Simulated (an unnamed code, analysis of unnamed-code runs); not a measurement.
# Ga2O3 (R-3c): V_Ga, q = 0

One charge state (0) of a vacancy in Ga2O3 (R-3c), run in a cell of 80 host atoms with 1 Ga taken out.

Calculated with the unnamed code; plane-wave PAW DFT, PBE; relaxation and single points of a defect supercell.

## 1. Set-up

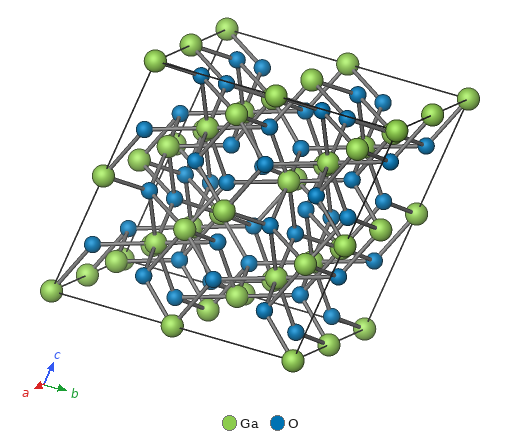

The starting structure, seen from a free direction (gallium green, oxygen blue). Bonds to atoms that aren't drawn are left out. Some periodic images of atoms are drawn too.

The cell holds 79 atoms: 31 Ga and 48 O. Its edges and angles: a = 10.798 Å, b = 10.798 Å, c = 10.798 Å, α = 55.9°, β = 55.9°, γ = 55.9°. It derives from Ga2O3 (space group R-3c). Nearest the centre at fractional (0.572, 0.572, 0.572): O35 at 1.95 Å, O66 at 1.95 Å, O57 at 1.95 Å, O39 at 2.10 Å, O68 at 2.10 Å, O60 at 2.10 Å, Ga73 at 2.88 Å, Ga11 at 2.98 Å.

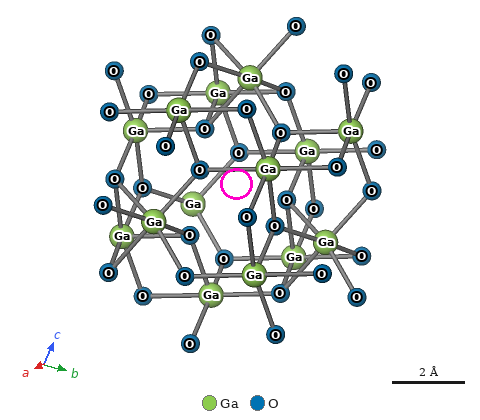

The atoms within 5 Å of the centre. A ring marks the centre wherever it is empty.

As a file:

```xyz
79
Lattice="5.0580 2.9202 9.0826 -5.0580 2.9202 9.0826 0.0000 -5.8404 9.0826" Properties=species:S:1:pos:R:3 pbc="T T T"
Ga    0.0000    0.0000   11.6599
Ga    0.0000    0.0000    8.7760
Ga    0.0000    0.0000    1.9640
Ga    0.0000    0.0000    4.8480
O     0.7665    1.5925    5.6766
O     0.9959   -1.4601    5.6766
O    -1.7624   -0.1324    5.6766
O    -0.7665   -1.5925    7.9473
O     1.7624    0.1324    7.9473
O    -0.9959    1.4601    7.9473
Ga    0.0000   -2.9202   16.2012
Ga    0.0000   -2.9202   13.3173
Ga    0.0000   -2.9202    6.5053
Ga    0.0000   -2.9202    9.3893
O     0.7665   -1.3277   10.2179
O     0.9959   -4.3803   10.2179
O    -1.7624   -3.0526   10.2179
O    -0.7665   -4.5127   12.4886
O     1.7624   -2.7878   12.4886
O    -0.9959   -1.4601   12.4886
Ga   -2.5290    1.4601   16.2012
Ga   -2.5290    1.4601   13.3173
Ga   -2.5290    1.4601    6.5053
Ga   -2.5290    1.4601    9.3893
O    -1.7624    3.0526   10.2179
O    -1.5331    0.0000   10.2179
O    -4.2914    1.3277   10.2179
O    -3.2955   -0.1324   12.4886
O    -0.7665    1.5925   12.4886
O    -3.5249    2.9202   12.4886
Ga   -2.5290   -1.4601   20.7425
Ga   -2.5290   -1.4601   17.8586
Ga   -2.5290   -1.4601   11.0466
Ga   -2.5290   -1.4601   13.9306
O    -1.7624    0.1324   14.7593
O    -1.5331   -2.9202   14.7593
O    -4.2914   -1.5925   14.7593
O    -3.2955   -3.0526   17.0299
O    -0.7665   -1.3277   17.0299
O    -3.5249    0.0000   17.0299
Ga    2.5290    1.4601   16.2012
Ga    2.5290    1.4601   13.3173
Ga    2.5290    1.4601    6.5053
Ga    2.5290    1.4601    9.3893
O     3.2955    3.0526   10.2179
O     3.5249    0.0000   10.2179
O     0.7665    1.3277   10.2179
O     1.7624   -0.1324   12.4886
O     4.2914    1.5925   12.4886
O     1.5331    2.9202   12.4886
Ga    2.5290   -1.4601   20.7425
Ga    2.5290   -1.4601   17.8586
Ga    2.5290   -1.4601   11.0466
Ga    2.5290   -1.4601   13.9306
O     3.2955    0.1324   14.7593
O     3.5249   -2.9202   14.7593
O     0.7665   -1.5925   14.7593
O     1.7624   -3.0526   17.0299
O     4.2914   -1.3277   17.0299
O     1.5331    0.0000   17.0299
Ga    0.0000    2.9202   20.7425
Ga    0.0000    2.9202   17.8586
Ga    0.0000    2.9202   11.0466
Ga    0.0000    2.9202   13.9306
O     0.7665    4.5127   14.7593
O     0.9959    1.4601   14.7593
O    -1.7624    2.7878   14.7593
O    -0.7665    1.3277   17.0299
O     1.7624    3.0526   17.0299
O    -0.9959    4.3803   17.0299
Ga    0.0000    0.0000   25.2838
Ga    0.0000    0.0000   22.3999
Ga    0.0000    0.0000   18.4719
O     0.7665    1.5925   19.3006
O     0.9959   -1.4601   19.3006
O    -1.7624   -0.1324   19.3006
O    -0.7665   -1.5925   21.5712
O     1.7624    0.1324   21.5712
O    -0.9959    1.4601   21.5712
```

The host's dielectric constants go in as inputs: (4.48, 4.48, 4.34) for the electrons alone, (13.08, 13.08, 18.82) with the ions, from a response run on this crystal (DFPT, PBEsol) at that run's own cell.

The cell's shortest repeat is 10.1 Å.

The run is spin-polarised, with the moment locked to 1 μB.

## 2. Relaxation, PBE

Random displacements of about 0.05 Å break the site symmetry at the start, so that the relaxation can reach a distorted minimum if there is one. Forces are taken at the zone centre alone. The electron count is odd, so at least one spin is unpaired; this run locks the moment at 1 μB.

q0_M1.relax_smeared/input.yaml

```yaml
crystal:
  lattice:
    - [2.52897545, 1.46010467, 4.54130801]
    - [-2.52897545, 1.46010467, 4.54130801]
    - [0.0, -2.92020929, 4.54130802]
  atoms:
    - { symbol: Ga, position: [0.85584135, 0.85584135, 0.85584135] }
    - { symbol: Ga, position: [0.64415865, 0.64415865, 0.64415865] }
    - { symbol: Ga, position: [0.14415865, 0.14415865, 0.14415865] }
    - { symbol: Ga, position: [0.35584135, 0.35584135, 0.35584135] }
    - { symbol: O, position: [0.75, 0.44690031, 0.05309969] }
    - { symbol: O, position: [0.44690031, 0.05309969, 0.75] }
    - { symbol: O, position: [0.05309969, 0.75, 0.44690031] }
    - { symbol: O, position: [0.25, 0.55309969, 0.94690031] }
    - { symbol: O, position: [0.94690031, 0.25, 0.55309969] }
    - { symbol: O, position: [0.55309969, 0.94690031, 0.25] }
  supercell: [2, 2, 2]
  defects: [{ vacancy: 72 }]
basis:
  ecutwfc: 420
  xc_grid: 2
hamiltonian:
  xc: pbe
  pseudopotentials: { kind: paw, paw: { folder: soft_1 } }
kpoints:
  mp_grid: { grid: [1, 1, 1] }
magnetization:
  spin_polarized: true
  initial_magnetization: 1
  spin_locking: { lock_magnetization: hard }
scf:
  occupations: { method: fermi_dirac, width: 0.01 }
  max_iter: 80
output:
  forces: true
  charged_corrections:
    epsilon: [4.48, 4.48, 4.34]
    static_epsilon: [13.08, 13.08, 18.82]
relax:
  f_tol: 0.01
  max_steps: 80
  random_displacement: { amplitude: 0.05, seed: 4985 }
checkpoint:
  write: "../q0_M1.relax_smeared.run"
  compress: false
  write_wavefunctions: true
  write_every: 100000
```

Run with:

```sh
> dft run input.yaml --threads 4 --pin off --max-ram 11304MiB --backend cpu --events-out ev --progress --plain --runs-dir out
```

Numbers of over 12 decimals in the logs are rounded to 6 here.

Log:

```text
[... repeated set-up lines and file paths are left out, and long positions are rounded to six places ...]
Engine: dft, aarch64-unknown-linux-gnu
Pseudopotentials: kind: paw
Pseudopotential: Ga, paw, valence charge 13, recommended cutoff 420 eV (normal), soft_1/Ga.paw
Pseudopotential: O, paw, valence charge 6, recommended cutoff 420 eV (normal), soft_1/O.paw
Functional definition: PBE
  parameter kappa = 0.804
  parameter beta = 0.066725
  exchange = pbe_x(kappa = kappa, mu = beta*pi^2/3)
  correlation = pbe_c(beta = beta)
Crystal: 79 atoms, lattice volume = 804.916 Å³
Basis set: ecut = 420 eV, 15679 PW (Γ), exchange–correlation on 150×150×150 points (8 copies of the dense FFT grid, shifted against one another)
Bands: 425, of which v1, the nominal top of the filled ones, is band 346 counted from 1 (345 counted from 0)
Symmetry: 1 space group operations
k-points: 1
Non-local potential: Ga, projectors of the file, l = 0: 2, l = 1: 2, l = 2: 3, l = 3: 1
Non-local potential: O, projectors of the file, l = 0: 2, l = 1: 2, l = 2: 1
PAW form: soft (Blöchl's): semilocal exchange-correlation on the pseudo side does not see the compensation charge
PAW one-centre angular grid: Ga, 590 points (default); XC on 64 Gauss nodes
PAW one-centre angular grid: O, 110 points (default); XC on 64 Gauss nodes
Initial density: superposition of atomic densities (chi_scale 0.1, normalization cell, long waves kept (reshape's long-wave potential 0.43 eV rms))
Starting moments: Σ|m| = 1 μB on 79 of 79 sites
Initial wavefunctions: pseudopotential atomic-orbital guess
Functional: x = pbe(κ = 0.804, μ = 0.219515), c = pbe(β = 0.066725)
SCF iter   1: F=—  HF=-144542.891981 eV  |F-HF|=—  |Δ(HF+E_count)|=         —  Δρ=6.60e-2 (↑6.17e-2 ↓6.60e-2)  dr2=7.06e1  dr2_m=4.04e-1  M=1.000 μB ∫|m|=1.064 μB  β_m=0.30  ethr=3.10e-3  ⟨swp⟩=5.0  Hψ=2686  notcnv=0  defer=58
preconditioner: auto → Resta (q_TF=auto, 2.660 Å⁻¹)  ε∞=4.4  [insulator: Δε(μ)=0.110 eV  Ē_g=18.575 eV  σ=0.010 eV  W_gap=0.99  n_scr=276 (ndim 8)  ℏωp=34.4 eV  f_vac=0.003  D(μ)=0.82/eV (n_scr^D=0)  ε∞_Penn≈4.4]
spin=Collinear: Resta preconditioning applied to the charge; magnetization (m = ρ↑ − ρ↓) channel mixes plain (no charge-response kernel on spin).
SCF iter   2: F=—  HF=-144534.069648 eV  |F-HF|=—  |Δ(HF+E_count)|=    8.82e0  Δρ=5.02e-2 (↑4.54e-2 ↓5.02e-2)  dr2=4.99e1  dr2_m=5.00e-1  M=1.000 μB ∫|m|=1.088 μB  β_m=0.42  ethr=3.10e-3  ⟨swp⟩=2.5  Hψ=1640  notcnv=0  defer=138
SCF iter   3: F=—  HF=-144529.845709 eV  |F-HF|=—  |Δ(HF+E_count)|=    4.22e0  Δρ=3.74e-2 (↑3.20e-2 ↓3.74e-2)  dr2=3.14e1  dr2_m=2.40e-1  M=1.000 μB ∫|m|=1.109 μB  β_m=0.45  ethr=3.10e-3  ⟨swp⟩=2.5  Hψ=1681  notcnv=0  defer=148
SCF iter   4: F=—  HF=-144525.719109 eV  |F-HF|=—  |Δ(HF+E_count)|=    4.13e0  Δρ=2.52e-2 (↑2.07e-2 ↓2.52e-2)  dr2=1.96e1  dr2_m=2.29e-1  M=1.000 μB ∫|m|=1.199 μB  β_m=0.43  ethr=3.10e-3  ⟨swp⟩=3.0  Hψ=886  notcnv=0  defer=148
SCF iter   5: F=—  HF=-144524.570657 eV  |F-HF|=—  |Δ(HF+E_count)|=    1.15e0  Δρ=2.69e-2 (↑1.97e-2 ↓2.69e-2)  dr2=2.49e1  dr2_m=3.17e-1  M=1.000 μB ∫|m|=1.181 μB  β_m=0.37  ethr=2.84e-3  ⟨swp⟩=2.5  Hψ=1587  notcnv=0  defer=147
SCF iter   6: F=—  HF=-144523.936582 eV  |F-HF|=—  |Δ(HF+E_count)|=   6.34e-1  Δρ=1.80e-2 (↑1.05e-2 ↓1.80e-2)  dr2=8.31e0  dr2_m=2.35e-1  M=1.000 μB ∫|m|=1.375 μB  β_m=0.33  ethr=2.84e-3  ⟨swp⟩=2.0  Hψ=747  notcnv=0  defer=147
SCF iter   7: F=—  HF=-144523.637446 eV  |F-HF|=—  |Δ(HF+E_count)|=   2.99e-1  Δρ=1.11e-2 (↑1.11e-2 ↓1.01e-2)  dr2=3.29e0  dr2_m=2.55e-1  M=1.000 μB ∫|m|=1.899 μB  β_m=0.36  ethr=1.20e-3  ⟨swp⟩=2.0  Hψ=980  notcnv=0  defer=148
SCF iter   8: F=—  HF=-144523.669019 eV  |F-HF|=—  |Δ(HF+E_count)|=   3.16e-2  Δρ=1.39e-2 (↑1.11e-2 ↓1.39e-2)  dr2=4.98e0  dr2_m=3.92e-1  M=1.000 μB ∫|m|=2.075 μB  β_m=0.31  ethr=4.75e-4  ⟨swp⟩=2.0  Hψ=716  notcnv=0  defer=148
SCF iter   9: F=—  HF=-144523.553748 eV  |F-HF|=—  |Δ(HF+E_count)|=   1.15e-1  Δρ=8.79e-3 (↑3.24e-3 ↓8.79e-3)  dr2=8.85e-1  dr2_m=1.92e-1  M=1.000 μB ∫|m|=2.170 μB  β_m=0.13  ethr=4.75e-4  ⟨swp⟩=2.0  Hψ=717  notcnv=0  defer=148
SCF iter  10: F=—  HF=-144523.590375 eV  |F-HF|=—  |Δ(HF+E_count)|=   3.66e-2  Δρ=6.32e-3 (↑6.32e-3 ↓5.92e-3)  dr2=7.45e-1  dr2_m=1.36e-1  M=1.000 μB ∫|m|=2.200 μB  β_m=0.31  ethr=1.28e-4  ⟨swp⟩=3.0  Hψ=723  notcnv=0  defer=148
SCF iter  11: F=—  HF=-144523.744739 eV  |F-HF|=—  |Δ(HF+E_count)|=   1.54e-1  Δρ=1.30e-2 (↑7.06e-3 ↓1.30e-2)  dr2=2.09e0  dr2_m=4.09e-1  M=1.000 μB ∫|m|=2.383 μB  β_m=0.34  ethr=1.08e-4  ⟨swp⟩=2.5  Hψ=1342  notcnv=0  defer=146  recentre
SCF iter  12: F=—  HF=-144523.813867 eV  |F-HF|=—  |Δ(HF+E_count)|=   6.91e-2  Δρ=1.18e-2 (↑1.08e-2 ↓1.18e-2)  dr2=3.80e0  dr2_m=3.13e-1  M=1.000 μB ∫|m|=2.504 μB  β_m=0.22  ethr=1.08e-4  ⟨swp⟩=5.0  Hψ=1344  notcnv=0  defer=146
SCF iter  13: F=—  HF=-144523.759661 eV  |F-HF|=—  |Δ(HF+E_count)|=   5.42e-2  Δρ=1.07e-2 (↑7.05e-3 ↓1.07e-2)  dr2=2.00e0  dr2_m=2.85e-1  M=1.000 μB ∫|m|=2.662 μB  β_m=0.21  ethr=1.08e-4  ⟨swp⟩=4.0  Hψ=1063  notcnv=0  defer=146
SCF iter  14: F=—  HF=-144523.761896 eV  |F-HF|=—  |Δ(HF+E_count)|=   2.24e-3  Δρ=7.16e-3 (↑4.32e-3 ↓7.16e-3)  dr2=8.60e-1  dr2_m=1.16e-1  M=1.000 μB ∫|m|=2.598 μB  β_m=0.27  ethr=1.08e-4  ⟨swp⟩=2.0  Hψ=989  notcnv=0  defer=146
SCF iter  15: F=—  HF=-144523.736209 eV  |F-HF|=—  |Δ(HF+E_count)|=   2.57e-2  Δρ=6.49e-3 (↑5.37e-3 ↓6.49e-3)  dr2=6.95e-1  dr2_m=1.46e-1  M=1.000 μB ∫|m|=2.731 μB  β_m=0.20  ethr=1.08e-4  ⟨swp⟩=1.5  Hψ=709  notcnv=0  defer=146
SCF iter  16: F=—  HF=-144523.744781 eV  |F-HF|=—  |Δ(HF+E_count)|=   8.57e-3  Δρ=4.23e-3 (↑3.08e-3 ↓4.23e-3)  dr2=1.18e-1  dr2_m=7.28e-2  M=1.000 μB ∫|m|=2.756 μB  β_m=0.42  ethr=1.01e-4  ⟨swp⟩=1.5  Hψ=705  notcnv=0  defer=146
SCF iter  17: F=—  HF=-144523.810930 eV  |F-HF|=—  |Δ(HF+E_count)|=   6.61e-2  Δρ=8.65e-3 (↑8.65e-3 ↓5.88e-3)  dr2=1.09e0  dr2_m=2.17e-1  M=1.000 μB ∫|m|=2.851 μB  β_m=0.27  ethr=1.71e-5  ⟨swp⟩=3.5  Hψ=1324  notcnv=0  defer=146  recentre
SCF iter  18: F=—  HF=-144523.774164 eV  |F-HF|=—  |Δ(HF+E_count)|=   3.68e-2  Δρ=4.08e-3 (↑3.14e-3 ↓4.08e-3)  dr2=1.22e-1  dr2_m=6.97e-2  M=1.000 μB ∫|m|=2.803 μB  β_m=0.34  ethr=1.71e-5  ⟨swp⟩=2.5  Hψ=1459  notcnv=0  defer=146
SCF iter  19: F=—  HF=-144523.834185 eV  |F-HF|=—  |Δ(HF+E_count)|=   6.00e-2  Δρ=7.79e-3 (↑7.79e-3 ↓6.35e-3)  dr2=1.05e0  dr2_m=1.73e-1  M=1.000 μB ∫|m|=2.973 μB  β_m=0.26  ethr=1.71e-5  ⟨swp⟩=4.0  Hψ=1375  notcnv=0  defer=146  recentre
[...]
relax step  11: F+E_penalty+E_count = -144526.11568784 eV  Δ(F+E_penalty+E_count) = -1.584e-4 eV  max|allowed force component| = 7.126e-3 eV/Å  Δτ_max = 0.0037 Å  (14 SCF iters, accepted)
relax step  12: F+E_penalty+E_count = -144526.11572877 eV  Δ(F+E_penalty+E_count) = -4.094e-5 eV  max|allowed force component| = 3.757e-3 eV/Å  Δτ_max = 0.0017 Å  (11 SCF iters, accepted)
SCF iter   1: F=—  HF=-144526.115483 eV  |F-HF|=—  |Δ(HF+E_count)|=         —  Δρ=1.56e-4 (↑7.83e-5 ↓1.56e-4)  dr2=2.85e-4  dr2_m=4.25e-5  M=1.000 μB ∫|m|=2.896 μB  β_m=0.30  ethr=5.19e-7  ⟨swp⟩=3.0  Hψ=1382  notcnv=0  defer=138
SCF iter   2: F=—  HF=-144526.115493 eV  |F-HF|=—  |Δ(HF+E_count)|=   1.08e-5  Δρ=2.64e-4 (↑6.11e-5 ↓2.64e-4)  dr2=8.47e-4  dr2_m=1.03e-4  M=1.000 μB ∫|m|=2.895 μB  β_m=0.30  ethr=4.12e-8  ⟨swp⟩=2.0  Hψ=995  notcnv=0  defer=138
SCF iter   3: F=—  HF=-144526.115457 eV  |F-HF|=—  |Δ(HF+E_count)|=   3.67e-5  Δρ=7.80e-5 (↑3.87e-5 ↓7.80e-5)  dr2=6.48e-5  dr2_m=9.19e-6  M=1.000 μB ∫|m|=2.895 μB  β_m=0.33  ethr=4.12e-8  ⟨swp⟩=2.0  Hψ=1095  notcnv=0  defer=138
SCF iter   4: F=—  HF=-144526.115747 eV  |F-HF|=—  |Δ(HF+E_count)|=   2.91e-4  Δρ=5.68e-5 (↑5.68e-5 ↓3.00e-5)  dr2=4.28e-5  dr2_m=5.55e-6  M=1.000 μB ∫|m|=2.896 μB  β_m=0.26  ethr=9.38e-9  ⟨swp⟩=2.0  Hψ=716  notcnv=0  defer=138
SCF iter   5: F=—  HF=-144526.115745 eV  |F-HF|=—  |Δ(HF+E_count)|=   2.07e-6  Δρ=9.66e-6 (↑4.88e-6 ↓9.66e-6)  dr2=1.16e-6  dr2_m=1.82e-7  M=1.000 μB ∫|m|=2.895 μB  β_m=0.26  ethr=6.20e-9  ⟨swp⟩=2.0  Hψ=775  notcnv=0  defer=138
SCF iter   6: F=—  HF=-144526.115745 eV  |F-HF|=—  |Δ(HF+E_count)|=   2.52e-7  Δρ=5.03e-6 (↑5.01e-6 ↓5.03e-6)  dr2=4.47e-7  dr2_m=9.15e-8  M=1.000 μB ∫|m|=2.895 μB  β_m=0.35  ethr=1.67e-10  ⟨swp⟩=2.0  Hψ=1192  notcnv=0  defer=138
SCF iter   7: F=—  HF=-144526.115746 eV  |F-HF|=—  |Δ(HF+E_count)|=   2.21e-7  Δρ=6.51e-6 (↑2.72e-6 ↓6.51e-6)  dr2=6.13e-7  dr2_m=7.62e-8  M=1.000 μB ∫|m|=2.895 μB  β_m=0.32  ethr=6.47e-11  ⟨swp⟩=2.0  Hψ=1346  notcnv=0  defer=138
SCF iter   8: F=—  HF=-144526.115746 eV  |F-HF|=—  |Δ(HF+E_count)|=   4.28e-8  Δρ=3.31e-6 (↑1.53e-6 ↓3.31e-6)  dr2=1.23e-7  dr2_m=2.73e-8  M=1.000 μB ∫|m|=2.895 μB  β_m=0.33  ethr=6.47e-11  ⟨swp⟩=2.0  Hψ=815  notcnv=0  defer=138
iter 9 did not close the SCF: its close was put off for a magnetic moment that had not settled (scf_convergence_deferred on its scf_iter line)
SCF iter   9: F=-144526.115746 eV  HF=-144526.115746 eV  |F-HF|=1.14e-8  |Δ(HF+E_count)|=   4.16e-9  Δρ=1.41e-6 (↑1.10e-6 ↓1.41e-6)  dr2=2.28e-8  dr2_m=7.96e-9  M=1.000 μB ∫|m|=2.895 μB  β_m=0.51  ethr=1.45e-11  ⟨swp⟩=3.0  Hψ=1672  notcnv=0
iter 10 did not close the SCF: its close was put off for a magnetic moment that had not settled (scf_convergence_deferred on its scf_iter line)
SCF iter  10: F=-144526.115746 eV  HF=-144526.115746 eV  |F-HF|=9.52e-9  |Δ(HF+E_count)|=   3.35e-9  Δρ=1.12e-6 (↑6.83e-7 ↓1.12e-6)  dr2=1.43e-8  dr2_m=3.88e-9  M=1.000 μB ∫|m|=2.895 μB  β_m=0.59  ethr=3.30e-12  ⟨swp⟩=1.0  Hψ=1902  notcnv=0
SCF iter  11: F=-144526.115746 eV  HF=-144526.115746 eV  |F-HF|=1.34e-9  |Δ(HF+E_count)|=   1.16e-9  Δρ=3.00e-7 (↑2.65e-7 ↓3.00e-7)  dr2=1.67e-9  dr2_m=2.75e-10  M=1.000 μB ∫|m|=2.895 μB  ethr=2.07e-12  ⟨swp⟩=1.0  Hψ=2217  notcnv=0
SCF 13 converged in 11 iterations: F = -144526.115746 eV  dr2 = 1.67e-9
relax step  13: F+E_penalty+E_count = -144526.11574569 eV  Δ(F+E_penalty+E_count) = -1.691e-5 eV  max|allowed force component| = 2.234e-3 eV/Å  Δτ_max = 0.0006 Å  (11 SCF iters, accepted)
NSCF: frozen V_eff on 1 k-points
the band table was solved once a step of the walk had ended and its energy, with any forces and stress, was formed, with the checks that follow a solve (3112 applications of the Hamiltonian). They found nothing against the state; [...]
SCF converged after 11 iterations
Stability checked in part: among states of this total moment the steps that led to this state did not find it unstable. No probe was made; neither looks for a lower state of another moment (fixed_total_moment; see scf.lower_state_search)
Magnetization: 1.0000 μB (346.0000 up, 345.0000 down)
Absolute magnetization: 2.9060 μB (∫|ρ↑−ρ↓|, with the PAW one-centre terms)
Spin contamination: 0.9942 ħ² per cell (⟨S²⟩ above its minimum at these occupations)
Per-site moments (μB) at R_I (Å): [(-7.59923758179769e-5, 0.804071), (-4.5946622315703394e-5, 0.803493), (-4.577279642534411e-5, 0.799428), [... 76 left out ...]
Free energy (F): -144526.115746 eV
Harris-Foulkes:  -144526.115746 eV  (|F-HF|=1.34e-9)
Internal energy: -144526.114310 eV  (E = F + TS)
E sigma→0 (E₀):  -144526.115028 eV
Entropy (-TS):   -0.001436 eV (-0.018 meV/atom)
Fermi energy:    8.357940 (↑ 8.379952, ↓ 8.357827) eV
--- Per-component energies (eV) ---
  E_band       = -548.061285
  E_kinetic    = 11565.000305
  E_local      = -53235.412291  (includes V_loc(G=0)·N_el)
  E_nonlocal   = -159.884658
  E_hartree    = 31303.994847
  E_xc         = -5341.142484
  E_vxc        = -6058.967293  (∫ρ·V_xc dr)
  E_paw        = -69876.185087  (= ΣΔE_a)
  E_vpaw       = -15266.817555  (= ΣTr[D̂ρ^β])
  E_aug_tail   = 0.030351  (compensation charges beyond the density's cutoff)
  E_ewald      = -58782.515293
  E_smearing   = -0.001436  (= −TS)
  E_closure    = -0.000000  (closes the sum)
  Σ components = -144526.115746   (vs F -144526.115746, Δ=0.00e0)
--- Forces (eV/Å), atoms counted from 1 ---
  atom   1  Ga     0.00019877     0.00036615     0.00097908
  atom   2  Ga    -0.00010976    -0.00152076    -0.00001122
  [... 8 atoms left out ...]
  atom  11  Ga    -0.00062788    -0.00019377    -0.00054047
  [... 9 atoms left out ...]
  atom  21  Ga    -0.00017125     0.00053513    -0.00006701
  [... 13 atoms left out ...]
  atom  35  O      0.00017761    -0.00033599    -0.00047159
  [... 3 atoms left out ...]
  atom  39  O     -0.00045125     0.00134535     0.00086604
  [... 1 atom left out ...]
  atom  41  Ga    -0.00009613    -0.00030156    -0.00039666
  [... 15 atoms left out ...]
  atom  57  O      0.00082359    -0.00012608    -0.00080029
  [... 2 atoms left out ...]
  atom  60  O     -0.00014810    -0.00034699    -0.00010390
  [... 5 atoms left out ...]
  atom  66  O     -0.00136699    -0.00029245    -0.00009911
  [... 1 atom left out ...]
  atom  68  O     -0.00061343    -0.00043694     0.00024016
  [... 4 atoms left out ...]
  atom  73  Ga    -0.00074034     0.00021561     0.00010132
  [... 6 atoms left out ...]
  max |Σ_I F_I| component: 1.30e-5 eV/Å
--- Band table (eV) ---
  k-point 0 ↑: bands = ["-10.4814", "-9.7657", "-9.7258", "-9.7021", [... 417 left out ...] "19.9182", "19.9322", "20.0462", "20.0542"]
  k-point 0 ↓: bands = ["-10.4637", "-9.8093", "-9.6969", "-9.6282", [... 417 left out ...] "19.9329", "19.9373", "20.0537", "20.0588"]
--- Relaxed structure (13 steps of the walk, 12 accepted, 0 SCFs on fresh bases) ---
  F+E_penalty+E_count = -144526.11574569 eV   max|allowed force component| = 2.234e-3 eV/Å
  atoms:
    - { symbol: Ga, position: [0.428307, 0.428196, 0.427837] }
    - { symbol: Ga, position: [0.321270, 0.321105, 0.321659] }
    [... 8 atoms left out ...]
    - { symbol: Ga, position: [0.431082, 0.438346, 0.917319] }
    [... 9 atoms left out ...]
    - { symbol: Ga, position: [0.435352, 0.918254, 0.430160] }
    [... 13 atoms left out ...]
    - { symbol: O, position: [0.357855, 0.743442, 0.519972] }
    [... 3 atoms left out ...]
    - { symbol: O, position: [0.466670, 0.633025, 0.785485] }
    [... 1 atom left out ...]
    - { symbol: Ga, position: [0.916937, 0.430996, 0.437875] }
    [... 15 atoms left out ...]
    - { symbol: O, position: [0.521722, 0.353269, 0.746441] }
    [... 2 atoms left out ...]
    - { symbol: O, position: [0.784772, 0.466375, 0.633252] }
    [... 5 atoms left out ...]
    - { symbol: O, position: [0.744239, 0.522341, 0.355266] }
    [... 1 atom left out ...]
    - { symbol: O, position: [0.632879, 0.786862, 0.465482] }
    [... 4 atoms left out ...]
    - { symbol: Ga, position: [0.671246, 0.669281, 0.672534] }
    [... 6 atoms left out ...]
```

Run time: 8.5 min. Hardware: 4 threads of Arm Neoverse V1, shared host; peak memory 2.3 GiB; 33 min of CPU time.

(Part 1 of 2 ends here.)

[Logs are printed without paths, hosts, clocks, repeated set-up lines and the standing remarks that a program may print on its own settings, such as how far it seeks lower states.]

[Hosts, paths, dates, database ids (printed as entryN), source tags and the programs' standing remarks are cut or masked in the printed files.]

[A defect's name tells the site on which it was built; relaxed atoms can leave that site.]

[For some hosts the program warned that the k-mesh of the response run may be too coarse for force constants and the static dielectric constant; such warnings are not shown here.]
